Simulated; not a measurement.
## S_i (4-fold void) (−1) in a 54-atom cell of CdS (F-43m)

Wanted: the geometry of S_i (4-fold void) at charge −1 in CdS (F-43m), and the states that it brings. We take a cell of 54 host atoms with 1 S put in.

Method: plane-wave PAW DFT, r2SCAN; relaxation and single points of a defect supercell at fixed charge in a uniform background.

## Step 1: Set-up

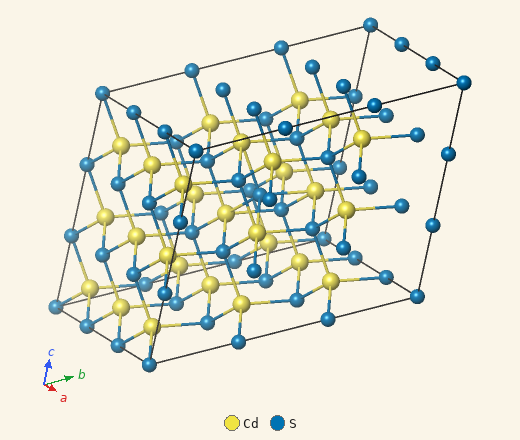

The starting structure, seen slightly off an axis (cadmium yellow, sulfur blue). Bonds to atoms that aren't drawn are left out. Some periodic images of atoms are drawn too.

The cell holds 55 atoms: 27 Cd and 28 S. Cell: a = 12.471 Å, b = 12.471 Å, c = 12.471 Å, α = 60.0°, β = 60.0°, γ = 60.0°. It derives from CdS (space group F-43m). Nearest the centre at fractional (0.083, 0.750, 0.750): S55 at 0.00 Å, Cd17 at 2.55 Å, Cd13 at 2.55 Å, Cd5 at 2.55 Å, Cd35 at 2.55 Å, S52 at 2.94 Å, S48 at 2.94 Å, S54 at 2.94 Å. The cell carries charge −1.

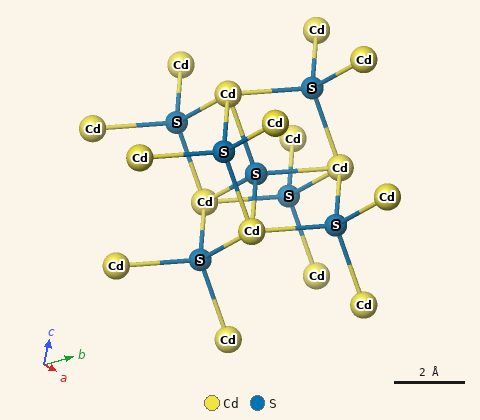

The atoms within 5 Å of the centre.

Screening for the image-charge correction: ε∞ = 6.49, ε0 = 10.34, computed on the host (DFPT, PBEsol, on the r2SCAN cell), and a cell off the functional's own equilibrium shifts the ionic part.

The cell's shortest repeat is 12.5 Å.

The total moment is held at 1 μB.

## Step 2: Relaxation, r2SCAN

Each atom starts 0.05 Å or so off its site in a random direction: a symmetric start keeps its symmetry, and would miss off-centre moves and Jahn–Teller distortions. Forces are taken at one point at (¼, ¼, ¼). The cell holds 1 electron more than the neutral one, with a uniform background that keeps it neutral on the whole. The electron count is odd, so at least one spin is unpaired; this run locks the moment at 1 μB.

qm1_M1.relax/input.yaml reads:

```yaml
crystal:
  lattice:
    - [0.0, 8.81802939, 8.81802939]
    - [8.81802939, 0.0, 8.81802939]
    - [8.81802939, 8.81802939, 0.0]
  atoms:
    - { symbol: Cd, position: [0.0, 0.0, 0.0] }
    - { symbol: S, position: [0.25, 0.25, 0.25] }
    - { symbol: Cd, position: [0.0, 0.0, 0.33333333] }
    - { symbol: S, position: [0.25, 0.25, 0.58333333] }
    - { symbol: Cd, position: [0.0, 0.0, 0.66666667] }
    - { symbol: S, position: [0.25, 0.25, 0.91666667] }
    - { symbol: Cd, position: [0.0, 0.33333333, 0.0] }
    - { symbol: S, position: [0.25, 0.58333333, 0.25] }
    - { symbol: Cd, position: [0.0, 0.33333333, 0.33333333] }
    - { symbol: S, position: [0.25, 0.58333333, 0.58333333] }
    - { symbol: Cd, position: [0.0, 0.33333333, 0.66666667] }
    - { symbol: S, position: [0.25, 0.58333333, 0.91666667] }
    - { symbol: Cd, position: [0.0, 0.66666667, 0.0] }
    - { symbol: S, position: [0.25, 0.91666667, 0.25] }
    - { symbol: Cd, position: [0.0, 0.66666667, 0.33333333] }
    - { symbol: S, position: [0.25, 0.91666667, 0.58333333] }
    - { symbol: Cd, position: [0.0, 0.66666667, 0.66666667] }
    - { symbol: S, position: [0.25, 0.91666667, 0.91666667] }
    - { symbol: Cd, position: [0.33333333, 0.0, 0.0] }
    - { symbol: S, position: [0.58333333, 0.25, 0.25] }
    - { symbol: Cd, position: [0.33333333, 0.0, 0.33333333] }
    - { symbol: S, position: [0.58333333, 0.25, 0.58333333] }
    - { symbol: Cd, position: [0.33333333, 0.0, 0.66666667] }
    - { symbol: S, position: [0.58333333, 0.25, 0.91666667] }
    - { symbol: Cd, position: [0.33333333, 0.33333333, 0.0] }
    - { symbol: S, position: [0.58333333, 0.58333333, 0.25] }
    - { symbol: Cd, position: [0.33333333, 0.33333333, 0.33333333] }
    - { symbol: S, position: [0.58333333, 0.58333333, 0.58333333] }
    - { symbol: Cd, position: [0.33333333, 0.33333333, 0.66666667] }
    - { symbol: S, position: [0.58333333, 0.58333333, 0.91666667] }
    - { symbol: Cd, position: [0.33333333, 0.66666667, 0.0] }
    - { symbol: S, position: [0.58333333, 0.91666667, 0.25] }
    - { symbol: Cd, position: [0.33333333, 0.66666667, 0.33333333] }
    - { symbol: S, position: [0.58333333, 0.91666667, 0.58333333] }
    - { symbol: Cd, position: [0.33333333, 0.66666667, 0.66666667] }
    - { symbol: S, position: [0.58333333, 0.91666667, 0.91666667] }
    - { symbol: Cd, position: [0.66666667, 0.0, 0.0] }
    - { symbol: S, position: [0.91666667, 0.25, 0.25] }
    - { symbol: Cd, position: [0.66666667, 0.0, 0.33333333] }
    - { symbol: S, position: [0.91666667, 0.25, 0.58333333] }
    - { symbol: Cd, position: [0.66666667, 0.0, 0.66666667] }
    - { symbol: S, position: [0.91666667, 0.25, 0.91666667] }
    - { symbol: Cd, position: [0.66666667, 0.33333333, 0.0] }
    - { symbol: S, position: [0.91666667, 0.58333333, 0.25] }
    - { symbol: Cd, position: [0.66666667, 0.33333333, 0.33333333] }
    - { symbol: S, position: [0.91666667, 0.58333333, 0.58333333] }
    - { symbol: Cd, position: [0.66666667, 0.33333333, 0.66666667] }
    - { symbol: S, position: [0.91666667, 0.58333333, 0.91666667] }
    - { symbol: Cd, position: [0.66666667, 0.66666667, 0.0] }
    - { symbol: S, position: [0.91666667, 0.91666667, 0.25] }
    - { symbol: Cd, position: [0.66666667, 0.66666667, 0.33333333] }
    - { symbol: S, position: [0.91666667, 0.91666667, 0.58333333] }
    - { symbol: Cd, position: [0.66666667, 0.66666667, 0.66666667] }
    - { symbol: S, position: [0.91666667, 0.91666667, 0.91666667] }
    - { symbol: S, position: [0.083333, 0.75, 0.75] }
  host:
    repeats: [3, 3, 3]
    atoms:
      - { symbol: Cd, position: [0.0, 0.0, 0.0] }
      - { symbol: S, position: [0.75, 0.75, 0.75] }
total_charge: -1
basis:
  ecutwfc: 500
  xc_grid: 2
hamiltonian:
  xc: r2scan
  pseudopotentials: { kind: paw, paw: { folder: soft_1 } }
kpoints:
  mp_grid: { grid: [1, 1, 1], shift: [0.25, 0.25, 0.25] }
magnetization:
  spin_polarized: true
  initial_magnetization: 1
  spin_locking: { lock_magnetization: hard }
scf:
  occupations: { method: fixed }
  max_iter: 60
output:
  forces: true
  charged_corrections:
    epsilon: 6.49
    static_epsilon: 10.34
    defect_position: [0.083333, 0.75, 0.75]
relax:
  f_tol: 0.02
  max_steps: 80
  random_displacement: { amplitude: 0.05, seed: 8809 }
checkpoint:
  write: "../qm1_M1.relax.run"
  compress: false
  write_wavefunctions: true
  write_every: 100000
```

On the command line:

```
$ dft run input.yaml --threads 6 --pin off --max-ram 37683MiB --backend cuda --events-out ev --progress --plain --runs-dir out
```

Numbers of over 12 decimals in the logs are rounded to 6 here.

What it wrote:

```text
[... repeated set-up lines and file paths are left out, and long positions are rounded to six places ...]
Warning: This run holds its total moment fixed (magnetization.spin_locking.lock_magnetization: hard) and mixes its density by anderson or broyden (scf.mixing.algorithm, typed or taken by auto). [...]
Engine: dft, x86_64-unknown-linux-gnu
Pseudopotentials: kind: paw
Pseudopotential: Cd, paw, valence charge 20, recommended cutoff 500 eV (meta_gga), soft_1/Cd.paw
Pseudopotential: S, paw, valence charge 6, recommended cutoff 500 eV (meta_gga), soft_1/S.paw
Functional definition: r2SCAN
  parameter k0 = 0.174
  parameter k1 = 0.065
  parameter a1 = 4.9479
  exchange = r2scan_x(k0 = k0, k1 = k1, a1 = a1)
  correlation = r2scan_c
device memory: the entry about to start is reckoned to put 10.0 GiB on a device that reports 67.8 GiB free
GPU FFT provider: cuFFT
GPU libraries: cuBLAS 13.8.2, cuFFT 12.4.0, cuSOLVER 12.3.4
Crystal: 55 atoms, lattice volume = 1371.338 Å³
Basis set: ecut = 500 eV, 34717 PW (Γ), exchange–correlation on 192×192×192 points (8 copies of the dense FFT grid, shifted against one another)
Bands: 426, of which v1, the nominal top of the filled ones, is band 355 counted from 1 (354 counted from 0)
Symmetry: 1 space group operations
k-points: 1
Non-local potential: Cd, projectors of the file, l = 0: 3, l = 1: 2, l = 2: 2, l = 3: 1
Non-local potential: S, projectors of the file, l = 0: 2, l = 1: 2, l = 2: 1
PAW form: soft (Blöchl's): semilocal exchange-correlation on the pseudo side does not see the compensation charge
PAW frozen core: Cd, regenerated for the run's functional (the file was generated under x = pbe(κ = 0.804, μ = 0.219515), c = pbe(β = 0.066725))
PAW frozen core: S, regenerated for the run's functional (the file was generated under x = pbe(κ = 0.804, μ = 0.219515), c = pbe(β = 0.066725))
PAW one-centre angular grid: Cd, 590 points (default); XC on 160 Gauss nodes
PAW one-centre angular grid: S, 302 points (default); XC on 160 Gauss nodes
Initial density: superposition of atomic densities (chi_scale 0.1, normalization cell, long waves kept (reshape's long-wave potential 0.14 eV rms))
Starting moments: Σ|m| = 1 μB on 55 of 55 sites
Initial wavefunctions: pseudopotential atomic-orbital guess
GPU buffer pool allocated for 884736 grid points (all kernels)
GPU transforms: local potential: pruned to the plane-wave sphere, on 90×90×90; band sums: pruned to the plane-wave sphere, on 96×96×96
Functional: x = r2scan, c = r2scan; τ floored in thin density (d = 2e-4 eV/Å³)
iter 1 solved again at ethr=1.42e-3 eV; its pass at ethr=3.10e-3 eV (dr2=1.00e1 eV) is discarded
SCF iter   1: F=—  HF=-248634.105578 eV  |F-HF|=—  |Δ(HF+E_count)|=         —  Δρ=1.52e-2 (↑1.45e-2 ↓1.52e-2)  dr2=1.00e1  dr2_τ=1.44e-1  dr2_m=8.42e-2  M=1.000 μB ∫|m|=1.053 μB  β_m=1.20  ethr=1.42e-3  ⟨swp⟩=1.0  Hψ=3414  notcnv=0  defer=124
preconditioner: auto → Resta (q_TF=auto, 2.444 Å⁻¹)  ε∞=4.4  [insulator: Δε(μ)=0.018 eV  Ē_g=12.144 eV  n_scr=330 (ndim 8)  ℏωp=22.3 eV  f_vac=0.078  ε∞_Penn≈4.4]
spin=Collinear: Resta preconditioning applied to the charge; magnetization (m = ρ↑ − ρ↓) channel mixes plain (no charge-response kernel on spin).
SCF iter   2: F=—  HF=-248634.498026 eV  |F-HF|=—  |Δ(HF+E_count)|=   3.92e-1  Δρ=1.06e-2 (↑1.06e-2 ↓1.06e-2)  dr2=5.18e0  dr2_τ=7.29e-2  dr2_m=3.33e-3  M=1.000 μB ∫|m|=1.171 μB  β_m=1.20  ethr=1.41e-3  ⟨swp⟩=2.5  Hψ=1199  notcnv=0  defer=139  κ⁻¹=1.0e0(r=1)
SCF iter   3: F=—  HF=-248634.824615 eV  |F-HF|=—  |Δ(HF+E_count)|=   3.27e-1  Δρ=4.21e-3 (↑4.21e-3 ↓4.09e-3)  dr2=7.61e-1  dr2_τ=6.42e-3  dr2_m=5.01e-3  M=1.000 μB ∫|m|=1.262 μB  β_m=1.20  ethr=7.31e-4  ⟨swp⟩=2.5  Hψ=1336  notcnv=0  defer=139  κ⁻¹=8.2e-2(r=2)
SCF iter   4: F=—  HF=-248634.960302 eV  |F-HF|=—  |Δ(HF+E_count)|=   1.36e-1  Δρ=1.99e-3 (↑1.88e-3 ↓1.99e-3)  dr2=1.62e-1  dr2_τ=1.34e-3  dr2_m=6.25e-4  M=1.000 μB ∫|m|=1.208 μB  β_m=1.20  ethr=1.07e-4  ⟨swp⟩=2.5  Hψ=1226  notcnv=0  defer=139  κ⁻¹=1.5e-2(r=3)
SCF iter   5: F=—  HF=-248634.972614 eV  |F-HF|=—  |Δ(HF+E_count)|=   1.23e-2  Δρ=7.98e-4 (↑7.84e-4 ↓7.98e-4)  dr2=3.15e-2  dr2_τ=2.05e-4  dr2_m=6.49e-4  M=1.000 μB ∫|m|=1.190 μB  β_m=1.20  ethr=2.29e-5  ⟨swp⟩=2.5  Hψ=1336  notcnv=0  defer=139  κ⁻¹=3.1e-3(r=4)
SCF iter   6: F=—  HF=-248634.989440 eV  |F-HF|=—  |Δ(HF+E_count)|=   1.68e-2  Δρ=4.50e-4 (↑4.50e-4 ↓4.34e-4)  dr2=9.30e-3  dr2_τ=6.43e-5  dr2_m=1.21e-4  M=1.000 μB ∫|m|=1.201 μB  β_m=1.20  ethr=4.45e-6  ⟨swp⟩=2.5  Hψ=1223  notcnv=0  defer=139  κ⁻¹=1.2e-3(r=5)
SCF iter   7: F=—  HF=-248634.993869 eV  |F-HF|=—  |Δ(HF+E_count)|=   4.43e-3  Δρ=2.63e-4 (↑2.37e-4 ↓2.63e-4)  dr2=2.69e-3  dr2_τ=2.76e-5  dr2_m=5.70e-5  M=1.000 μB ∫|m|=1.202 μB  β_m=1.20  ethr=1.31e-6  ⟨swp⟩=2.0  Hψ=1284  notcnv=0  defer=139  κ⁻¹=2.8e-4(r=6)
SCF iter   8: F=—  HF=-248634.995066 eV  |F-HF|=—  |Δ(HF+E_count)|=   1.20e-3  Δρ=1.87e-4 (↑1.40e-4 ↓1.87e-4)  dr2=1.30e-3  dr2_τ=7.48e-6  dr2_m=1.98e-5  M=1.000 μB ∫|m|=1.198 μB  β_m=1.20  ethr=3.80e-7  ⟨swp⟩=2.0  Hψ=1219  notcnv=0  defer=139  κ⁻¹=3.6e-5(r=7)
SCF iter   9: F=—  HF=-248634.995354 eV  |F-HF|=—  |Δ(HF+E_count)|=   2.88e-4  Δρ=1.33e-4 (↑9.75e-5 ↓1.33e-4)  dr2=6.61e-4  dr2_τ=1.41e-6  dr2_m=6.44e-6  M=1.000 μB ∫|m|=1.199 μB  β_m=1.20  ethr=1.83e-7  ⟨swp⟩=3.0  Hψ=1467  notcnv=0  defer=139  κ⁻¹=1.6e-5(r=8)
SCF iter  10: F=—  HF=-248634.995345 eV  |F-HF|=—  |Δ(HF+E_count)|=   9.05e-6  Δρ=6.98e-5 (↑6.70e-5 ↓6.98e-5)  dr2=2.34e-4  dr2_τ=6.43e-7  dr2_m=2.87e-6  M=1.000 μB ∫|m|=1.199 μB  β_m=1.20  ethr=9.32e-8  ⟨swp⟩=3.0  Hψ=1685  notcnv=0  defer=139  κ⁻¹=1.2e-5(r=8)
SCF iter  11: F=—  HF=-248634.995308 eV  |F-HF|=—  |Δ(HF+E_count)|=   3.77e-5  Δρ=4.42e-5 (↑2.96e-5 ↓4.42e-5)  dr2=7.61e-5  dr2_τ=2.52e-7  dr2_m=3.66e-6  M=1.000 μB ∫|m|=1.199 μB  β_m=1.20  ethr=3.30e-8  ⟨swp⟩=3.0  Hψ=1466  notcnv=0  defer=139  κ⁻¹=2.0e-5(r=8)
SCF iter  12: F=—  HF=-248634.995313 eV  |F-HF|=—  |Δ(HF+E_count)|=   5.41e-6  Δρ=3.33e-5 (↑2.34e-5 ↓3.33e-5)  dr2=4.42e-5  dr2_τ=1.67e-7  dr2_m=1.56e-6  M=1.000 μB ∫|m|=1.199 μB  β_m=1.20  ethr=1.07e-8  ⟨swp⟩=2.5  Hψ=1219  notcnv=0  defer=139  κ⁻¹=6.8e-5(r=8)
SCF iter  13: F=—  HF=-248634.995324 eV  |F-HF|=—  |Δ(HF+E_count)|=   1.10e-5  Δρ=1.88e-5 (↑1.13e-5 ↓1.88e-5)  dr2=5.60e-6  dr2_τ=9.68e-8  dr2_m=1.45e-6  M=1.000 μB ∫|m|=1.199 μB  β_m=1.20  ethr=1.41e-9  ⟨swp⟩=2.5  Hψ=3179  notcnv=0  κ⁻¹=7.7e-5(r=8)
SCF iter  14: F=—  HF=-248634.995327 eV  |F-HF|=—  |Δ(HF+E_count)|=   3.24e-6  Δρ=2.31e-5 (↑6.76e-6 ↓2.31e-5)  dr2=7.01e-6  dr2_τ=5.81e-8  dr2_m=1.50e-6  M=1.000 μB ∫|m|=1.199 μB  β_m=1.20  ethr=7.89e-10  ⟨swp⟩=4.5  Hψ=2544  notcnv=0  κ⁻¹=1.7e-4(r=8)
[...]
SCF iter   4: F=—  HF=-248636.603416 eV  |F-HF|=—  |Δ(HF+E_count)|=   3.50e-4  Δρ=2.05e-5 (↑2.03e-5 ↓2.05e-5)  dr2=3.07e-5  dr2_τ=1.63e-7  dr2_m=1.18e-7  M=1.000 μB ∫|m|=1.181 μB  β_m=1.20  ethr=4.15e-8  ⟨swp⟩=2.0  Hψ=1424  notcnv=0  defer=127  κ⁻¹=1.2e-4(r=3)
SCF iter   5: F=—  HF=-248636.622177 eV  |F-HF|=—  |Δ(HF+E_count)|=   1.88e-2  Δρ=1.05e-5 (↑1.05e-5 ↓1.05e-5)  dr2=8.93e-6  dr2_τ=5.59e-8  dr2_m=1.84e-8  M=1.000 μB ∫|m|=1.181 μB  β_m=1.20  ethr=4.33e-9  ⟨swp⟩=2.0  Hψ=1192  notcnv=0  defer=127  κ⁻¹=7.0e-5(r=4)
SCF iter   6: F=—  HF=-248636.622178 eV  |F-HF|=—  |Δ(HF+E_count)|=   5.24e-7  Δρ=6.57e-6 (↑6.57e-6 ↓6.22e-6)  dr2=1.01e-6  dr2_τ=1.66e-8  dr2_m=1.40e-8  M=1.000 μB ∫|m|=1.181 μB  β_m=1.20  ethr=1.26e-9  ⟨swp⟩=2.0  Hψ=1236  notcnv=0  defer=127  κ⁻¹=1.3e-5(r=5)
SCF iter   7: F=—  HF=-248636.622179 eV  |F-HF|=—  |Δ(HF+E_count)|=   5.54e-7  Δρ=3.71e-6 (↑3.50e-6 ↓3.71e-6)  dr2=3.59e-7  dr2_τ=6.46e-9  dr2_m=2.92e-9  M=1.000 μB ∫|m|=1.181 μB  β_m=1.20  ethr=1.43e-10  ⟨swp⟩=2.5  Hψ=1303  notcnv=0  defer=127  κ⁻¹=5.4e-6(r=6)
SCF iter   8: F=—  HF=-248636.622179 eV  |F-HF|=—  |Δ(HF+E_count)|=   2.28e-7  Δρ=9.82e-7 (↑9.78e-7 ↓9.82e-7)  dr2=4.78e-8  dr2_τ=3.73e-10  dr2_m=2.52e-9  M=1.000 μB ∫|m|=1.181 μB  β_m=1.20  ethr=1.41e-11  ⟨swp⟩=2.0  Hψ=2945  notcnv=0  κ⁻¹=1.2e-6(r=7)
SCF iter   9: F=-248636.622179 eV  HF=-248636.622179 eV  |F-HF|=7.31e-9  |Δ(HF+E_count)|=   3.26e-8  Δρ=5.87e-7 (↑5.87e-7 ↓5.82e-7)  dr2=1.54e-8  dr2_τ=1.62e-10  dr2_m=8.64e-11  M=1.000 μB ∫|m|=1.181 μB  ethr=6.75e-12  ⟨swp⟩=4.0  Hψ=2148  notcnv=0
SCF 23 converged in 9 iterations: F = -248636.622179 eV  dr2 = 1.54e-8
relax step  23: F+E_penalty+E_count = -248636.62217879 eV  Δ(F+E_penalty+E_count) = -1.004e-3 eV  max|allowed force component| = 1.664e-2 eV/Å  Δτ_max = 0.0115 Å  (9 SCF iters, accepted)
NSCF: frozen V_eff on 1 k-points
the band table was solved once a step of the walk had ended and its energy, with any forces and stress, was formed, with the checks that follow a solve (4484 applications of the Hamiltonian). They found nothing against the state; [...]
iter 1 solved again at ethr=2.19e-12 eV; its pass at ethr=3.10e-3 eV (dr2=1.55e-8 eV) is discarded
SCF iter   1: F=—  HF=-248636.622179 eV  |F-HF|=—  |Δ(HF+E_count)|=         —  Δρ=5.87e-7 (↑5.87e-7 ↓5.83e-7)  dr2=1.54e-8  dr2_τ=1.62e-10  dr2_m=8.75e-11  M=1.000 μB ∫|m|=1.181 μB  β_m=1.20  ethr=2.19e-12  ⟨swp⟩=2.0  Hψ=3073  notcnv=0
SCF iter   2: F=-248636.622179 eV  HF=-248636.622179 eV  |F-HF|=5.91e-9  |Δ(HF+E_count)|=   3.17e-9  Δρ=4.43e-7 (↑4.40e-7 ↓4.43e-7)  dr2=9.36e-9  dr2_τ=6.61e-11  dr2_m=5.15e-12  M=1.000 μB ∫|m|=1.181 μB  ethr=2.17e-12  ⟨swp⟩=2.0  Hψ=1561  notcnv=0
SCF 24 converged in 2 iterations: F = -248636.622179 eV  dr2 = 9.36e-9
NSCF: frozen V_eff on 1 k-points
the band table was solved once a step of the walk had ended and its energy, with any forces and stress, was formed, with the checks that follow a solve (3329 applications of the Hamiltonian). They found nothing against the state; [...]
SCF converged after 2 iterations
Stability not checked: this state was not tested for a lower state beside it, because the mixer in use, unlike msr1, does not test its closes by its own steps (another_mixer; see scf.mixing.algorithm and scf.lower_state_search)
Magnetization: 1.0000 μB (355.0000 up, 354.0000 down)
Absolute magnetization: 1.1847 μB (∫|ρ↑−ρ↓|, with the PAW one-centre terms)
Spin contamination: 0.0062 ħ² per cell (⟨S²⟩ above its minimum at these occupations)
Per-site moments (μB) at R_I (Å): [(0.000927464, 1.026538), (-0.000284442, 1.039290), (0.00077106, 1.029655), [... 52 left out ...]
Free energy (F): -248636.622179 eV
Harris-Foulkes:  -248636.622179 eV  (|F-HF|=5.91e-9)
Internal energy: -248636.622179 eV  (E = F + TS)
E sigma→0 (E₀):  -248636.622179 eV
Fermi energy:    7.698492 (↑ 7.698492, ↓ 6.968943) eV
--- Per-component energies (eV) ---
  E_band       = -14484.983449
  E_kinetic    = 14866.210470
  E_local      = -110027.723668  (includes V_loc(G=0)·N_el)
  E_nonlocal   = 4245.890132
  E_hartree    = 50097.630678
  E_xc         = -6372.659246
  E_vxc        = -8355.315579  (∫ρ·V_xc dr)
  E_paw        = -128569.417806  (= ΣΔE_a)
  E_vpaw       = -15928.945446  (= ΣTr[D̂ρ^β])
  E_aug_tail   = 0.000310  (compensation charges beyond the density's cutoff)
  E_vtau       = 519.639674  (kinetic-family band-sum trace: ∫τ·v_τ [+ j·A + Jᵃ·Aᵃ] dr)
  E_ewald      = -72858.230933
  E_core_change = -18.322116  (= ΣΔE_core)
  E_smearing   = -0.000000  (= −TS)
  E_closure    = 0.000000  (closes the sum)
  E_deformation_potential = -12.652269  (in the stress; not in F)
  Σ components = -248636.622179   (vs F -248636.622179, Δ=0.00e0)
--- Forces (eV/Å), atoms counted from 1 ---
  atom   1  Cd     0.00641177     0.00015653    -0.00042279
  atom   2  S      0.00577109     0.00384329     0.00903825
  [... 2 atoms left out ...]
  atom   5  Cd     0.00643039     0.00490902    -0.00125423
  [... 4 atoms left out ...]
  atom  10  S      0.00796844     0.00206402    -0.00449826
  [... 1 atom left out ...]
  atom  12  S     -0.00105478    -0.01026356    -0.00295981
  atom  13  Cd     0.00029818     0.00201913    -0.00231908
  [... 3 atoms left out ...]
  atom  17  Cd    -0.00286017    -0.00234142    -0.00950891
  [... 17 atoms left out ...]
  atom  35  Cd     0.00116924     0.00843057    -0.00739059
  [... 12 atoms left out ...]
  atom  48  S      0.00165195    -0.00463545    -0.00847983
  [... 3 atoms left out ...]
  atom  52  S     -0.00110963    -0.00141452    -0.00233664
  [... 1 atom left out ...]
  atom  54  S     -0.00746982    -0.00106020     0.00301986
  atom  55  S      0.00249611    -0.00394920    -0.00384841
  max |Σ_I F_I| component: 1.21e-3 eV/Å
--- Charged-cell corrections in eV (Makov–Payne, q = -1.000 e, ε = 10.340) ---
  F (periodic)     = -248636.622179  (uncorrected; the corrections below are reported, never added to it)
  E_corr1          = +0.181020  (monopole, q²α_M/2εL)
  F Makov-Payne    = -248636.441159  (F + E_corr1; no measured alignment; for a localised charge, not one spread in a band: unchecked)
  no potential alignment in this run, which stands beside a crystal: run the host's input off dft write-host-input, and read the two finished runs by dft place-levels (neither reads a slab, a wire or a sheet, whose cell leaves a vacuum)
--- Band table (eV) ---
  k-point 0 ↑: bands = ["-97.7096", "-97.7031", "-97.6992", "-97.6977", [... 418 left out ...] "14.1451", "14.1648", "14.2097", "14.2760"]
  k-point 0 ↓: bands = ["-97.7096", "-97.7031", "-97.6993", "-97.6977", [... 418 left out ...] "14.1547", "14.1723", "14.2228", "14.2846"]
--- Relaxed structure (23 steps of the walk, 22 accepted, 0 SCFs on fresh bases) ---
  F+E_penalty+E_count = -248636.62217879 eV   max|allowed force component| = 1.664e-2 eV/Å
  atoms:
    - { symbol: Cd, position: [-0.013527, 0.007133, 0.002976] }
    - { symbol: S, position: [0.245740, 0.242796, 0.257287] }
    [... 2 atoms left out ...]
    - { symbol: Cd, position: [-0.051112, 0.021274, 0.683184] }
    [... 4 atoms left out ...]
    - { symbol: S, position: [0.268318, 0.563445, 0.578642] }
    [... 1 atom left out ...]
    - { symbol: S, position: [0.266819, 0.559054, 0.927616] }
    - { symbol: Cd, position: [0.016035, 0.686789, -0.028541] }
    [... 3 atoms left out ...]
    - { symbol: Cd, position: [0.019554, 0.692018, 0.663051] }
    [... 17 atoms left out ...]
    - { symbol: Cd, position: [0.358121, 0.630546, 0.673573] }
    [... 12 atoms left out ...]
    - { symbol: S, position: [0.918256, 0.589240, 0.915056] }
    [... 3 atoms left out ...]
    - { symbol: S, position: [0.887655, 0.938085, 0.576305] }
    [... 1 atom left out ...]
    - { symbol: S, position: [0.881784, 0.934737, 0.936979] }
    - { symbol: S, position: [0.119183, 0.804703, 0.712683] }
```

It took 53 s on 1 × NVIDIA H100 80GB HBM3 with 6 threads of AMD EPYC 7R13 (Zen 3), shared host; peak memory 3.4 GiB.

(Part 1 of 2 ends here.)

[Logs are printed without paths, hosts, clocks, repeated set-up lines and the standing remarks that a program may print on its own settings, such as how far it seeks lower states.]

[Hosts, paths, dates, database ids (printed as entryN), source tags and the programs' standing remarks are cut or masked in the printed files.]

[A defect's name tells the site on which it was built; relaxed atoms can leave that site.]

[For some hosts the program warned that the k-mesh of the response run may be too coarse for force constants and the static dielectric constant; such warnings are not shown here.]
